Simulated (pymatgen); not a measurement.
# GaAu with part of its Ga replaced by In

GaAu in the orthorhombic space group Pnma; a = 6.267 Å, b = 3.421 Å and c = 6.397 Å. Kinematic patterns for X-rays of 0.6887 Å, with 5 %, 40 % and 50 % of the Ga atoms replaced at random by In. Each pattern is scaled to its strongest line.

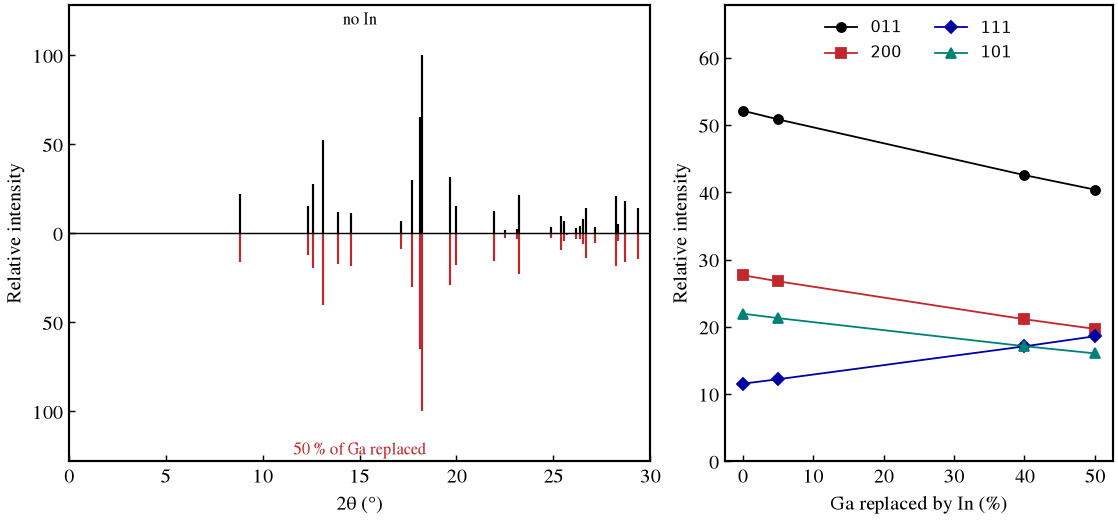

(011) at 13.11° changes most, from 52 % of the strongest line to 40 %. In has 49 electrons, Ga 31, so the site scatters X-rays more strongly, and lines in which it adds to or cancels the other atoms grow or fade. The cell was kept fixed, so the lines stay where they are; in a real solid solution the lattice constants would change too and shift them.

Unless a measurement is named, the values are calculated.

Run times and hardware (pymatgen, X-ray powder pattern, GaAu): 4 runs, 1.9 s each, on 1 thread of Arm Neoverse N1, shared host.
